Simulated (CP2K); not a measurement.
# PBE/def2-SVP run of C4H6 (cyclobutene)

Aim: the vertical ionisation energy of C4H6 (cyclobutene) at PBE/def2-SVP, from 2 runs. 

The results are computed with CP2K 2026.2.

**Experimental background.**

From NIST CCCBDB, for the gas: dipole moment 0.13 D.

The results are compared with them further down.

## (1) The system as given

C4H6 has 10 atoms, charge 0, and is taken as a singlet. SMILES: `C1=CCC1`. The shape is that of a PBE0-D4/def2-TZVP optimisation.

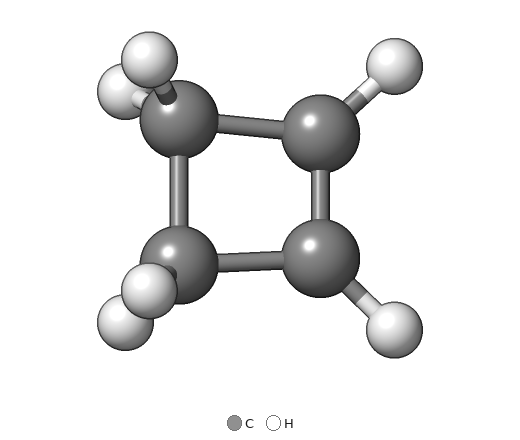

The structure, seen from a chosen angle (carbon grey, hydrogen white).

## (2) A single-point energy at PBE/def2-SVP

File run.inp:

```
&GLOBAL
    PROJECT_NAME run
    RUN_TYPE ENERGY
    PRINT_LEVEL MEDIUM
&END GLOBAL

&FORCE_EVAL
    METHOD Quickstep
    &DFT
        BASIS_SET_FILE_NAME ./def2_svp.basis
        POTENTIAL_FILE_NAME POTENTIAL
        # Quickstep
        &QS
            METHOD GAPW
            EPS_DEFAULT 1.0E-10
        &END QS
        # real-space grids
        &MGRID
            CUTOFF 280
            REL_CUTOFF 50
            NGRIDS 4
        &END MGRID
        &POISSON
            PERIODIC NONE
            POISSON_SOLVER MULTIPOLE
        &END POISSON
        # self-consistent field
        &SCF
            SCF_GUESS ATOMIC
            EPS_SCF 1.0E-07
            MAX_SCF 100
            ADDED_MOS 5
            &DIAGONALIZATION
                ALGORITHM STANDARD
            &END DIAGONALIZATION
            &MIXING
                METHOD DIRECT_P_MIXING
                ALPHA 0.4
            &END MIXING
        &END SCF
        # exchange and correlation
        &XC
            &XC_FUNCTIONAL
                &GGA_X_PBE
                &END GGA_X_PBE
                &GGA_C_PBE
                &END GGA_C_PBE
            &END XC_FUNCTIONAL
        &END XC
        &PRINT
            &MOMENTS
                PERIODIC F
                REFERENCE COM
                MAX_MOMENT 1
            &END MOMENTS
            &MO ON
                ENERGIES T
                OCCUPATION_NUMBERS T
                NDIGITS 6
                &EACH
                    QS_SCF 0
                &END EACH
                ADD_LAST NUMERIC
            &END MO
            &LOWDIN ON
            &END LOWDIN
            &HIRSHFELD OFF
            &END HIRSHFELD
        &END PRINT
    &END DFT
    &SUBSYS
        # box in angstrom
        &CELL
            ABC 10.9 10.8 9.7
            PERIODIC NONE
        &END CELL
        &COORD
            C      5.320100     6.329800     4.386950
            C      4.555100     5.441100     5.022950
            C      5.665800     4.435100     5.188450
            C      6.559400     5.473300     4.445450
            H      5.133700     7.314100     3.972450
            H      3.512600     5.430800     5.320350
            H      5.531300     3.485900     4.662650
            H      5.967600     4.223400     6.217950
            H      7.387400     5.872900     5.037350
            H      6.951100     5.135300     3.482050
        &END COORD
        &KIND C
            BASIS_SET def2-SVP
            POTENTIAL ALL
            LEBEDEV_GRID 194
            RADIAL_GRID 100
        &END KIND
        &KIND H
            BASIS_SET def2-SVP
            POTENTIAL ALL
            LEBEDEV_GRID 194
            RADIAL_GRID 100
        &END KIND
    &END SUBSYS
&END FORCE_EVAL
```

Run with:

```sh
$ OMP_NUM_THREADS=1 cp2k.psmp run.inp > run.out
```

Output:

```text
CP2K| version string:                                       CP2K version 2026.2
[...]
 GLOBAL| Method name                                                        CP2K
[...]
 GLOBAL| Run type                                                         ENERGY
[...]
 DFT| Spin restricted Kohn-Sham (RKS) calculation                            RKS
 DFT| Multiplicity                                                             1
[...]
 DFT| Charge                                                                   0
[...]
 FUNCTIONAL| GGA_X_PBE:
[...]
 FUNCTIONAL| GGA_C_PBE:
[...]
 QS| Method:                                                                GAPW
[...]
 QS| Density cutoff [a.u.]:                                                140.0
[...]
 QS| Relative density cutoff [a.u.]:                                        25.0
[...]
                             - Atoms:                                         10
[...]
                             - Spherical basis functions:                     86
[...]
 Number of electrons:                                                         30
[...]
     1 P_Mix/Diag. 0.40E+00    1.1     0.58085082      -156.3653480070 -1.56E+02
[...]
    15 DIIS/Diag.  0.44E-07    1.1     0.00000002      -155.6433489445  8.53E-14
  *** SCF run converged in    15 steps ***
[...]
  Overlap energy of the core charge distribution:               0.00001007429493
  Self energy of the core charge distribution:               -124.91383022942121
  Core Hamiltonian energy:                                    -26.11932650934941
  Hartree energy:                                              50.95746227960156
  Exchange-correlation energy:                                -10.21569457581896
[...]
                     Mulliken Population Analysis
 #  Atom  Element  Kind  Atomic population                           Net charge
       1     C        1          6.084455                             -0.084455
       2     C        1          6.084373                             -0.084373
       3     C        1          5.962641                              0.037359
       4     C        1          5.962636                              0.037364
       5     H        2          1.010103                             -0.010103
       6     H        2          1.010058                             -0.010058
       7     H        2          0.971496                              0.028504
       8     H        2          0.971296                              0.028704
       9     H        2          0.971525                              0.028475
      10     H        2          0.971417                              0.028583
 # Total charge                             30.000000                  0.000000
[...]
  Dipole moment [Debye]
    X=  0.1614877E+00 Y= -0.1295155E+00 Z=  0.1653358E-01  Total=      0.2076678
 ENERGY| Total FORCE_EVAL ( QS ) energy [hartree]           -155.643348944545380
[...]
```

Wall time 18 s (1 thread of Arm Neoverse V1, shared host); peak memory 0.67 GiB.

## (3) The doublet cation, same level

File gas.inp:

```
&global
   project_name gas
   run_type ENERGY
   print_level MEDIUM
&end global

&force_eval
   method QUICKSTEP
   &dft
      basis_set_file_name ./def2_svp.basis
      potential_file_name POTENTIAL
      charge 1
      multiplicity 2
      spin_polarized T
      &qs
         method GAPW
         eps_default 1.0E-10
      &end qs
      &mgrid
         cutoff 280
         rel_cutoff 50
         ngrids 4
      &end mgrid
      &poisson
         periodic NONE
         poisson_solver MULTIPOLE
      &end poisson
      &scf
         scf_guess ATOMIC
         eps_scf 1.0E-06
         max_scf 40
         &ot ON
            minimizer DIIS
            preconditioner FULL_ALL
         &end ot
         &outer_scf
            eps_scf 1.0E-06
            max_scf 10
         &end outer_scf
      &end scf
      &xc
         &xc_functional
            &gga_x_pbe
            &end gga_x_pbe
            &gga_c_pbe
            &end gga_c_pbe
         &end xc_functional
      &end xc
      &print
         &moments
            periodic F
            reference COM
            max_moment 1
         &end moments
         &mo_cubes
            nlumo 3
            nhomo -1
            write_cube F
         &end mo_cubes
         &lowdin ON
         &end lowdin
         &hirshfeld OFF
         &end hirshfeld
      &end print
   &end dft
   &subsys
      &cell
         abc [angstrom] 10.9 10.8 9.7
         periodic NONE
      &end cell
      &coord
         C     -0.330000     1.010500    -0.386400
         C     -1.095000     0.121800     0.249600
         C      0.015700    -0.884200     0.415100
         C      0.909300     0.154000    -0.327900
         H     -0.516400     1.994800    -0.800900
         H     -2.137500     0.111500     0.547000
         H     -0.118800    -1.833400    -0.110700
         H      0.317500    -1.095900     1.444600
         H      1.737300     0.553600     0.264000
         H      1.301000    -0.184000    -1.291300
      &end coord
      &topology
         &center_coordinates
         &end center_coordinates
      &end topology
      &kind C
         basis_set def2-SVP
         potential ALL
         lebedev_grid 194
         radial_grid 100
      &end kind
      &kind H
         basis_set def2-SVP
         potential ALL
         lebedev_grid 194
         radial_grid 100
      &end kind
   &end subsys
&end force_eval
```

Run with:

```sh
$ OMP_NUM_THREADS=1 cp2k.psmp gas.inp > gas.out
```

Output (excerpt; [...] marks lines left out):

```text
CP2K| version string:                                       CP2K version 2026.2
[...]
 GLOBAL| Method name                                                        CP2K
[...]
 GLOBAL| Run type                                                         ENERGY
[...]
 DFT| Spin unrestricted (spin-polarized) Kohn-Sham calculation               UKS
 DFT| Multiplicity                                                             2
[...]
 DFT| Charge                                                                   1
[...]
 FUNCTIONAL| GGA_X_PBE:
[...]
 FUNCTIONAL| GGA_C_PBE:
[...]
 QS| Method:                                                                GAPW
[...]
 QS| Density cutoff [a.u.]:                                                140.0
[...]
 QS| Relative density cutoff [a.u.]:                                        25.0
[...]
                             - Atoms:                                         10
[...]
                             - Spherical basis functions:                     86
[...]
 Number of electrons:                                                         15
[...]
     1 OT DIIS     0.15E+00    2.0     0.24596369      -141.5658591279 -1.42E+02
[...]
    10 OT DIIS     0.15E+00    2.1     0.00000077      -155.2962252263 -2.05E-09
  *** SCF run converged in    10 steps ***
[...]
  Overlap energy of the core charge distribution:               0.00001007429493
  Self energy of the core charge distribution:               -124.91383022942121
  Core Hamiltonian energy:                                    -26.39118288300826
  Hartree energy:                                              51.25192294788338
  Exchange-correlation energy:                                 -9.90616827205502
[...]
                     Mulliken Population Analysis
 #  Atom  Element  Kind  Atomic population (alpha,beta) Net charge  Spin moment
       1     C        1         3.183683     2.727297     0.089020     0.456386
       2     C        1         3.183397     2.727144     0.089459     0.456253
       3     C        1         2.995385     3.007447    -0.002833    -0.012062
       4     C        1         2.995425     3.007492    -0.002916    -0.012067
       5     H        2         0.431965     0.449586     0.118449    -0.017620
[...]
  Dipole moment [Debye]
    X= -0.5565694E+00 Y=  0.4409431E+00 Z= -0.5202131E-01  Total=      0.7119737
[...]
 HOMO - LUMO gap [eV] :    1.590325
 ENERGY| Total FORCE_EVAL ( QS ) energy [hartree]           -155.296225226337526
[...]
```

Run time: 1.8 min. Hardware: 1 thread of Arm Neoverse V1, shared host; peak memory 0.83 GiB.

## (4) Summary of results

At PBE/def2-SVP:

| quantity | value |
| --- | --- |
| singlet C4H6: total energy | -155.64335 Eh |
| singlet C4H6: dipole moment | 0.21 D |
| singlet C4H6: HOMO energy | -5.97 eV |
| singlet C4H6: LUMO energy | -0.39 eV |
| singlet C4H6: HOMO–LUMO gap | 5.58 eV |
| doublet cation: total energy | -155.29623 Eh |
| doublet cation: HOMO energy (highest over α and β) | -14.12 eV |
| doublet cation: LUMO energy (lowest over α and β) | -12.87 eV |
| doublet cation: ⟨S²⟩ | 0.752 |
| vertical ionisation energy (to the doublet cation) | 9.446 eV |

**Reading.** The vertical ionisation energy comes to 9.45 eV (218 kcal/mol). The negative HOMO energy of the first species, 5.97 eV, lies 3.48 eV below that difference. At PBE/def2-SVP: The measured dipole moment is 0.13 D (NIST CCCBDB); the computed value is 0.08 D (60 %) too high.
